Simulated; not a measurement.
**C25H22S5: one molecule under many settings**

Aim: run C25H22S5 under a spread of inputs, and see what each costs and gives.

Program: an electronic-structure code, Gaussian basis. Level of theory: the settings change from run to run. These are calculated values, not measurements.

**1. The geometry**

The geometry comes from an earlier relaxation with r2SCAN-D4/def2-SVP; it is a stationary point, not always the lowest conformer.

SMILES `Cc1csc(-c2sc(-c3sc(-c4sc(-c5sccc5C)cc4C)cc3C)cc2C)c1`, 52 atoms, charge 0, spin multiplicity 1.

Atoms are counted from 1 here; the program's logs count them from 0.

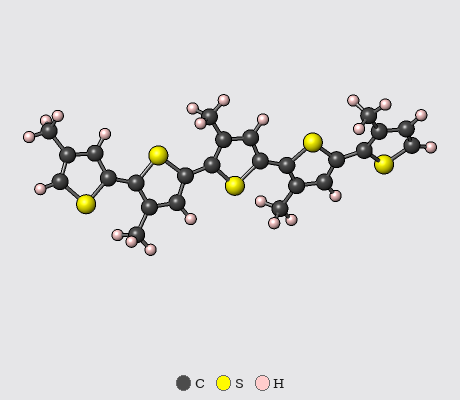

The structure; carbon dark grey, sulfur yellow, hydrogen pink.

**2. PBE0/aug-cc-pVDZ**

This run has atoms shaken by 0.15 Å, density fitting with def2-universal-jkfit, relativity set to none, the search for lower states set to off.

The input, in.yaml:

```yaml
crystal:
  periodic: [false, false, false]
  atoms:
    - {symbol: C, position_ang: [8.807268, 2.135352, -0.407994]}
    - {symbol: C, position_ang: [7.855008, 1.225480, 0.048697]}
    - {symbol: C, position_ang: [8.571722, -0.186933, -0.131070]}
    - {symbol: S, position_ang: [7.252309, -1.467834, 0.281684]}
    - {symbol: C, position_ang: [5.755166, -0.240210, -0.365107]}
    - {symbol: C, position_ang: [4.803129, -0.491230, 0.147762]}
    - {symbol: S, position_ang: [3.396871, 0.696259, -0.137755]}
    - {symbol: C, position_ang: [2.312633, -0.380828, 0.179616]}
    - {symbol: C, position_ang: [0.656979, -0.285343, -0.222369]}
    - {symbol: S, position_ang: [-0.332889, -0.810531, 0.936238]}
    - {symbol: C, position_ang: [-1.453466, -0.044359, 0.098676]}
    - {symbol: C, position_ang: [-3.127464, -0.157303, 0.376226]}
    - {symbol: S, position_ang: [-4.373336, 0.389095, -0.707934]}
    - {symbol: C, position_ang: [-5.727217, -0.067914, 0.344157]}
    - {symbol: C, position_ang: [-6.874822, 0.051510, -0.364331]}
    - {symbol: S, position_ang: [-8.135583, -0.753321, 1.020228]}
    - {symbol: C, position_ang: [-9.442587, 0.457004, 0.062279]}
    - {symbol: C, position_ang: [-9.251042, 0.911118, -0.926666]}
    - {symbol: C, position_ang: [-7.480709, 0.612763, -1.007794]}
    - {symbol: C, position_ang: [-6.840758, 1.527242, -2.427979]}
    - {symbol: C, position_ang: [-5.240921, -1.145650, 1.497842]}
    - {symbol: C, position_ang: [-3.532937, -1.022711, 1.159003]}
    - {symbol: C, position_ang: [-3.007402, -2.184608, 2.314753]}
    - {symbol: C, position_ang: [-1.361623, 1.219419, -0.615931]}
    - {symbol: C, position_ang: [0.237126, 0.917637, -0.857047]}
    - {symbol: C, position_ang: [0.822427, 2.268422, -1.385225]}
    - {symbol: C, position_ang: [2.823280, -2.073105, 0.491899]}
    - {symbol: C, position_ang: [4.128329, -1.669284, 0.938580]}
    - {symbol: C, position_ang: [4.888390, -2.864355, 0.753892]}
    - {symbol: C, position_ang: [6.746640, 0.967718, -0.083571]}
    - {symbol: H, position_ang: [8.437742, 2.856522, 0.679215]}
    - {symbol: H, position_ang: [10.219610, 1.874854, -0.443791]}
    - {symbol: H, position_ang: [8.677853, 2.806340, -1.296427]}
    - {symbol: H, position_ang: [9.716932, -0.404638, 0.004177]}
    - {symbol: H, position_ang: [-10.287844, 0.057162, 0.474120]}
    - {symbol: H, position_ang: [-9.487025, 1.186856, -1.897995]}
    - {symbol: H, position_ang: [-6.191464, 2.250905, -1.804026]}
    - {symbol: H, position_ang: [-7.526688, 1.727811, -2.828900]}
    - {symbol: H, position_ang: [-6.189310, 0.788161, -2.770962]}
    - {symbol: H, position_ang: [-6.076558, -1.699496, 2.001024]}
    - {symbol: H, position_ang: [-3.841435, -2.640067, 3.030914]}
    - {symbol: H, position_ang: [-2.548479, -1.542353, 2.715567]}
    - {symbol: H, position_ang: [-2.374887, -2.670728, 1.415252]}
    - {symbol: H, position_ang: [-1.547225, 1.735222, -0.851616]}
    - {symbol: H, position_ang: [0.286343, 2.850430, -1.839407]}
    - {symbol: H, position_ang: [1.668647, 1.914038, -2.303361]}
    - {symbol: H, position_ang: [1.611969, 2.641916, -0.605817]}
    - {symbol: H, position_ang: [1.991519, -2.518786, 1.014262]}
    - {symbol: H, position_ang: [5.469374, -3.595694, 0.040446]}
    - {symbol: H, position_ang: [5.531742, -2.735285, 1.942106]}
    - {symbol: H, position_ang: [4.117471, -3.896475, 1.345904]}
    - {symbol: H, position_ang: [6.046578, 1.820146, -0.204487]}
basis:
  gaussian: {orbitals: aug-cc-pVDZ, fitting: {mean_field: def2-universal-jkfit}}
hamiltonian: {xc: {name: PBE0}, pseudopotentials: {relativity: none}}
scf: {lower_state_search: off}
output: {forces: true}
```

Command:

```bash
$ dft run in.yaml --threads 2 --pin off --events-out ev --progress --plain --max-ram 32768MiB --backend cuda --devices 0, --max-vram 18GiB
```

The log of the run:

```text
Functional definition: PBE0
  name "PBE0"
  cite "Adamo & Barone, J. Chem. Phys. 110, 6158 (1999) doi:10.1063/1.478522"
  cite "Perdew, Burke & Ernzerhof, Phys. Rev. Lett. 77, 3865 (1996) doi:10.1103/PhysRevLett.77.3865"
  parent pbe
  parameter a = 0.25
  parameter kappa = 0.804
  parameter beta = 0.06672455060314922
  exchange = (1 - a)*pbe_x(kappa = kappa, mu = beta*pi^2/3) + a*exact_x
  correlation = pbe_c(beta = beta)
these checks for a lower state are left out or cut short: stability, starts, cluster_reference, orbital_swaps, neighbouring_geometries, increment
2911 factors; integrals over basis functions are off by at most 3.6e-1 eV
mean field evaluation 1: about -80260.7999 eV, gradient 1.8e2 eV
mean field evaluation 2: about -79849.7577 eV, gradient 3.9e2 eV
mean field evaluation 4: about -79895.5816 eV, gradient 2.5e2 eV
mean field evaluation 8: about -80344.5417 eV, gradient 4.1e1 eV
mean field evaluation 16: about -80350.6566 eV, gradient 7.1e-1 eV
mean field evaluation 32: about -80350.6579 eV, gradient 1.3e-5 eV
mean field -80350.65792820 eV, -2952.8322152294 hartree, gradient 8.3e-6 eV, S^2 0.000000; 0 other end points of the search recorded, 0 dependent functions left out
the calculation of the forces begins
reference -80350.65812186 eV, -2952.8322223461 hartree; 126, 126 occupied and 782, 782 virtual orbitals, 2911 factors
Total energy: -80350.65812186 eV, -2952.8322223461 hartree
Atom 0 at     8.807268     2.135352    -0.407994 Å, force     4.223273     6.281483     3.117887 eV/Å
Atom 1 at     7.855008     1.225480     0.048697 Å, force    20.798068    -5.717424    -1.661118 eV/Å
Atom 2 at     8.571722    -0.186933    -0.131070 Å, force    -1.643240    -0.949564     2.736981 eV/Å
Atom 3 at     7.252309    -1.467834     0.281684 Å, force     2.063969     1.634048    -2.292477 eV/Å
Atom 4 at     5.755166    -0.240210    -0.365107 Å, force    30.050483     5.787813    -6.930226 eV/Å
Atom 5 at     4.803129    -0.491230     0.147762 Å, force   -26.838137    -7.034330    13.058896 eV/Å
Atom 6 at     3.396871     0.696259    -0.137755 Å, force     3.325432     2.385594    -0.685172 eV/Å
Atom 7 at     2.312633    -0.380828     0.179616 Å, force    -7.871821    -8.072054    -0.251215 eV/Å
Atom 8 at     0.656979    -0.285343    -0.222369 Å, force     9.297428     5.501661    -2.235242 eV/Å
Atom 9 at    -0.332889    -0.810531     0.936238 Å, force    -0.504642    -3.901809     2.697212 eV/Å
Atom 10 at    -1.453466    -0.044359     0.098676 Å, force   -12.835206     7.813880    -1.881043 eV/Å
Atom 11 at    -3.127464    -0.157303     0.376226 Å, force     6.114437     2.491384    -4.597784 eV/Å
Atom 12 at    -4.373336     0.389095    -0.707934 Å, force     0.413645     1.300857     0.656126 eV/Å
Atom 13 at    -5.727217    -0.067914     0.344157 Å, force     6.445914    -5.485020     3.492899 eV/Å
Atom 14 at    -6.874822     0.051510    -0.364331 Å, force    15.596029   -19.602982    25.138434 eV/Å
Atom 15 at    -8.135583    -0.753321     1.020228 Å, force    -1.727798     2.303791    -1.719785 eV/Å
Atom 16 at    -9.442587     0.457004     0.062279 Å, force    -3.140393   -12.335321    21.994972 eV/Å
Atom 17 at    -9.251042     0.911118    -0.926666 Å, force    10.536125     8.042468   -20.139557 eV/Å
Atom 18 at    -7.480709     0.612763    -1.007794 Å, force   -22.027032    22.911639   -28.189747 eV/Å
Atom 19 at    -6.840758     1.527242    -2.427979 Å, force    17.685428    -5.804965    16.578984 eV/Å
Atom 20 at    -5.240921    -1.145650     1.497842 Å, force     1.781003     6.144630    -7.312356 eV/Å
Atom 21 at    -3.532937    -1.022711     1.159003 Å, force    -9.356577    -9.183908    10.821985 eV/Å
Atom 22 at    -3.007402    -2.184608     2.314753 Å, force    -6.382704    -6.865978    -9.936754 eV/Å
Atom 23 at    -1.361623     1.219419    -0.615931 Å, force    38.423978   -87.007639    37.686012 eV/Å
Atom 24 at     0.237126     0.917637    -0.857047 Å, force    -4.081681     3.249665     0.316269 eV/Å
Atom 25 at     0.822427     2.268422    -1.385225 Å, force    12.066529   -10.638264     3.727388 eV/Å
Atom 26 at     2.823280    -2.073105     0.491899 Å, force    -1.310312     9.439116     0.359869 eV/Å
Atom 27 at     4.128329    -1.669284     0.938580 Å, force     0.520586    -0.057736    -6.564041 eV/Å
Atom 28 at     4.888390    -2.864355     0.753892 Å, force     2.242991    -6.797198     7.963109 eV/Å
Atom 29 at     6.746640     0.967718    -0.083571 Å, force   -24.627272    -1.358177    -3.841637 eV/Å
Atom 30 at     8.437742     2.856522     0.679215 Å, force     2.379637    -0.396730    -2.938164 eV/Å
Atom 31 at    10.219610     1.874854    -0.443791 Å, force    -4.774411     0.538370     0.680731 eV/Å
Atom 32 at     8.677853     2.806340    -1.296427 Å, force    -0.473860    -0.752075     0.639222 eV/Å
Atom 33 at     9.716932    -0.404638     0.004177 Å, force    -2.295624     0.271717    -0.298549 eV/Å
Atom 34 at   -10.287844     0.057162     0.474120 Å, force    -2.975474    -0.238955     1.568549 eV/Å
Atom 35 at    -9.487025     1.186856    -1.897995 Å, force    -1.399611     0.989378    -1.190983 eV/Å
Atom 36 at    -6.191464     2.250905    -1.804026 Å, force    -1.333715    -0.371139    -1.665134 eV/Å
Atom 37 at    -7.526688     1.727811    -2.828900 Å, force   -18.054629     6.061925   -11.205865 eV/Å
Atom 38 at    -6.189310     0.788161    -2.770962 Å, force     0.989819    -1.085905    -1.475917 eV/Å
Atom 39 at    -6.076558    -1.699496     2.001024 Å, force     1.321126     0.207219     0.069218 eV/Å
Atom 40 at    -3.841435    -2.640067     3.030914 Å, force     1.775604     0.624535    -2.404188 eV/Å
Atom 41 at    -2.548479    -1.542353     2.715567 Å, force     8.073461     8.638488     7.348948 eV/Å
Atom 42 at    -2.374887    -2.670728     1.415252 Å, force    -1.189968    -0.457447     3.100902 eV/Å
Atom 43 at    -1.547225     1.735222    -0.851616 Å, force   -31.015854    79.620133   -36.541435 eV/Å
Atom 44 at     0.286343     2.850430    -1.839407 Å, force    -6.903831     6.884048    -4.562727 eV/Å
Atom 45 at     1.668647     1.914038    -2.303361 Å, force    -2.130738     1.082394     2.268794 eV/Å
Atom 46 at     1.611969     2.641916    -0.605817 Å, force    -1.823550     0.022973    -1.266997 eV/Å
Atom 47 at     1.991519    -2.518786     1.014262 Å, force    -0.035602    -0.939923     0.245532 eV/Å
Atom 48 at     5.469374    -3.595694     0.040446 Å, force    -0.876764     2.548984     0.650431 eV/Å
Atom 49 at     5.531742    -2.735285     1.942106 Å, force    -0.392549    -0.969065    -3.335846 eV/Å
Atom 50 at     4.117471    -3.896475     1.345904 Å, force     1.893967     2.840915    -1.818962 eV/Å
Atom 51 at     6.046578     1.820146    -0.204487 Å, force     0.004064     0.404500     0.023568 eV/Å
Dipole moment:     0.001652     0.559610    -0.351182 e Å
Checks for a lower state left out: stability, starts, cluster_reference, orbital_swaps, neighbouring_geometries, increment
```

It took 17 s on 1 × H100 (card shared with other runs) with 2 threads of AMD EPYC 7R13, shared host.

Largest force 102.308 eV/Å, dipole 3.17 D.

**3. RPA/6-31G**

Options: finite nuclei, high accuracy, the search for lower states set to off.

The input, in.yaml:

```yaml
crystal:
  periodic: [false, false, false]
  atoms:
    - {symbol: C, position_ang: [8.891181, 2.254743, -0.285450]}
    - {symbol: C, position_ang: [8.067294, 1.011642, -0.132212]}
    - {symbol: C, position_ang: [8.586168, -0.261955, -0.018501]}
    - {symbol: S, position_ang: [7.360690, -1.458058, 0.169632]}
    - {symbol: C, position_ang: [6.087191, -0.257488, 0.101555]}
    - {symbol: C, position_ang: [4.688169, -0.600746, 0.184321]}
    - {symbol: S, position_ang: [3.508715, 0.608434, -0.263371]}
    - {symbol: C, position_ang: [2.165292, -0.449521, 0.096214]}
    - {symbol: C, position_ang: [0.791449, -0.042828, -0.033864]}
    - {symbol: S, position_ang: [-0.441573, -1.039702, 0.702579]}
    - {symbol: C, position_ang: [-1.731059, -0.002898, 0.142430]}
    - {symbol: C, position_ang: [-3.119351, -0.283005, 0.394316]}
    - {symbol: S, position_ang: [-4.325118, 0.590001, -0.522567]}
    - {symbol: C, position_ang: [-5.643999, -0.215055, 0.288847]}
    - {symbol: C, position_ang: [-7.027280, 0.083756, 0.010383]}
    - {symbol: S, position_ang: [-8.248708, -0.495962, 1.120836]}
    - {symbol: C, position_ang: [-9.519789, 0.174439, 0.178036]}
    - {symbol: C, position_ang: [-9.035056, 0.823133, -0.932180]}
    - {symbol: C, position_ang: [-7.614387, 0.785004, -1.046685]}
    - {symbol: C, position_ang: [-6.868697, 1.415754, -2.183575]}
    - {symbol: C, position_ang: [-5.138144, -1.119890, 1.214527]}
    - {symbol: C, position_ang: [-3.726034, -1.174489, 1.287161]}
    - {symbol: C, position_ang: [-2.992965, -2.089163, 2.220594]}
    - {symbol: C, position_ang: [-1.192754, 1.063884, -0.570656]}
    - {symbol: C, position_ang: [0.217752, 1.060705, -0.676790]}
    - {symbol: C, position_ang: [0.984719, 2.129179, -1.394568]}
    - {symbol: C, position_ang: [2.647760, -1.679812, 0.530189]}
    - {symbol: C, position_ang: [4.058077, -1.784229, 0.582224]}
    - {symbol: C, position_ang: [4.765549, -3.034192, 1.009044]}
    - {symbol: C, position_ang: [6.645496, 1.004006, -0.063977]}
    - {symbol: H, position_ang: [8.749916, 2.932470, 0.572791]}
    - {symbol: H, position_ang: [9.962631, 2.020146, -0.357140]}
    - {symbol: H, position_ang: [8.603907, 2.814290, -1.190552]}
    - {symbol: H, position_ang: [9.635872, -0.558168, -0.023537]}
    - {symbol: H, position_ang: [-10.555429, 0.055810, 0.495949]}
    - {symbol: H, position_ang: [-9.677521, 1.317872, -1.664571]}
    - {symbol: H, position_ang: [-6.275712, 2.286491, -1.855039]}
    - {symbol: H, position_ang: [-7.569790, 1.763977, -2.955724]}
    - {symbol: H, position_ang: [-6.166330, 0.709125, -2.655211]}
    - {symbol: H, position_ang: [-5.786482, -1.745289, 1.833371]}
    - {symbol: H, position_ang: [-3.695010, -2.572309, 2.915157]}
    - {symbol: H, position_ang: [-2.240053, -1.548342, 2.816621]}
    - {symbol: H, position_ang: [-2.459357, -2.886684, 1.676371]}
    - {symbol: H, position_ang: [-1.816575, 1.849061, -1.005091]}
    - {symbol: H, position_ang: [0.298643, 2.808215, -1.920790]}
    - {symbol: H, position_ang: [1.681812, 1.705774, -2.136002]}
    - {symbol: H, position_ang: [1.586421, 2.736167, -0.697298]}
    - {symbol: H, position_ang: [1.983956, -2.505532, 0.798380]}
    - {symbol: H, position_ang: [5.300426, -3.507116, 0.168087]}
    - {symbol: H, position_ang: [5.513891, -2.834278, 1.792994]}
    - {symbol: H, position_ang: [4.047199, -3.767908, 1.401741]}
    - {symbol: H, position_ang: [6.036974, 1.910571, -0.119010]}
basis:
  gaussian: {orbitals: 6-31G, nuclear_model: gaussian}
hamiltonian: {xc: {name: HSE06}}
correlation: {method: rpa}
accuracy: high
scf: {lower_state_search: off}
```

The command is unchanged.

The log of the run:

```text
Functional definition: HSE06
  name "HSE06"
  cite "Heyd, Scuseria & Ernzerhof, J. Chem. Phys. 118, 8207 (2003) doi:10.1063/1.1564060"
  cite "Krukau, Vydrov, Izmaylov & Scuseria, J. Chem. Phys. 125, 224106 (2006) doi:10.1063/1.2404663"
  cite "Heyd & Scuseria, J. Chem. Phys. 120, 7274 (2004) doi:10.1063/1.1668634"
  cite "Ernzerhof & Perdew, J. Chem. Phys. 109, 3313 (1998) doi:10.1063/1.476928"
  cite "Perdew, Burke & Ernzerhof, Phys. Rev. Lett. 77, 3865 (1996) doi:10.1103/PhysRevLett.77.3865"
  parent pbe
  parameter a = 0.25
  parameter omega = 0.11/bohr
  # The whole range is PBE's own exchange, as in plane waves. The composition of these papers is wPBEh.
  exchange = pbe_x - a*pbe_x_sr(omega) + a*exact_x_sr(omega)
  correlation = pbe_c
these checks for a lower state are left out or cut short: stability, starts, cluster_reference, orbital_swaps, neighbouring_geometries, increment
9063 factors; integrals over basis functions are off by at most 2.1e-8 eV
361 factors; integrals over basis functions are off by at most 6.5e-10 eV
mean field evaluation 1: about -80364.7420 eV, gradient 1.0e2 eV
mean field evaluation 2: about -80366.2165 eV, gradient 1.0e2 eV
mean field evaluation 4: about -80393.3869 eV, gradient 2.2e1 eV
mean field evaluation 8: about -80394.7498 eV, gradient 1.1e0 eV
mean field evaluation 16: about -80394.7941 eV, gradient 1.3e-3 eV
mean field -80394.79406493 eV, -2954.4541883375 hartree, gradient 3.4e-8 eV, S^2 0.000000; 0 other end points of the search recorded, 0 dependent functions left out
50 core orbitals not correlated: weight in the atoms' cores, before any rotation towards them, 1.000 or more for the frozen orbitals, at most 0.000 for the correlated occupied ones
reference -80174.05809480 eV, -2946.3422910557 hartree; 76, 76 occupied and 208, 208 virtual orbitals, 9063 factors
Total energy: -80272.99609990 eV, -2949.9781956802 hartree
Checks for a lower state left out: stability, starts, cluster_reference, orbital_swaps, neighbouring_geometries, increment
```

Run time: 35 s. Hardware: 1 × H100 (card shared with other runs) with 2 threads of AMD EPYC 7R13, shared host; peak host memory 3.7 GiB.

(Continued in part 2 of 2.)
